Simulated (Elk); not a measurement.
# PbI2 (P-3m1): refractive index against wavelength

The refractive index of PbI2 (P-3m1) along x below the direct gap (2.28 eV on the mesh) is read from one computed spectrum, n = √(Re ε). x, y and z are the Cartesian axes of the input cell.

Cell: a, b, c = 4.555, 4.555, 6.977 Å (primitive vectors), 3 atoms.

Method: Elk 11.2.3 (patched build), PBE, independent particles, k-mesh 8×8×5, Lorentzian half width 0.2 eV.

Launch of the response step: `OMP_NUM_THREADS=4 elk`. The run took 41 s, its band step included, on 4 threads of Intel(R) Xeon(R) Platinum 8259CL CPU @ 2.50GHz (Skylake/Cascade Lake) (shared host).

| wavelength (nm) | photon energy E (eV) | n |
| --- | --- | --- |
| 3000 | 0.413 | 2.7004 |
| 2000 | 0.620 | 2.7139 |
| 1550 | 0.800 | 2.7306 |
| 1310 | 0.946 | 2.7478 |
| 1064 | 1.165 | ? |
| 850 | 1.459 | 2.8385 |

In the single-oscillator model n² − 1 = E₀E_d/(E₀² − E²), so 1/(n² − 1) = E₀/E_d − E²/(E₀E_d) is linear in E².

Working, on the rows shown:

| x = E² (eV²) | y = 1/(n² − 1) |
| --- | --- |
| 0.170801 | 0.158928 |
| 0.384302 | 0.157103 |
| 0.639837 | 0.15489 |
| 0.895757 | 0.152662 |
| 2.12762 | 0.141702 |

Means: x̄ = 0.84366, ȳ = 0.15306. Σ(x − x̄)(y − ȳ) = -0.02078, Σ(x − x̄)² = 2.357. Slope = -0.02078 / 2.357 = -0.008819; intercept = ȳ − slope · x̄ = 0.1605. Turned back into n, the line misses the rows shown by at most 0.00051.

Q: What does the fit predict for the withheld row, and how well does it do?

A: At x = 1.3578 the line gives y = 0.14852, that is 2.7808. The run gave 2.7801, so the interpolation is off by 0.00073, 0.5 % of the range in the table.

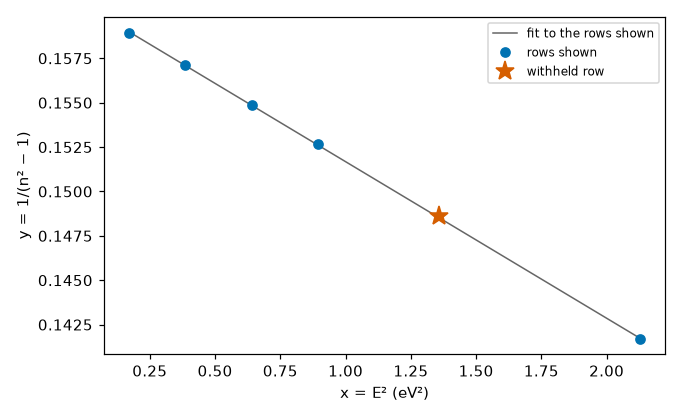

Refitted with all rows, the slope is -0.008804 and the intercept 0.1605. These give E₀ = √(intercept/−slope) = 4.27 eV and E_d = E₀/intercept = 26.6 eV; E₀ is 1.9 times the direct gap. The electronic limit at long wavelengths, without lattice vibrations, is n = √(1 + 1/intercept) = 2.689. Excitons are left out and so are local fields. The values come from a sum over the points of one k-mesh and carry its error, which grows as the direct gap shrinks. Spin-orbit coupling is left out.
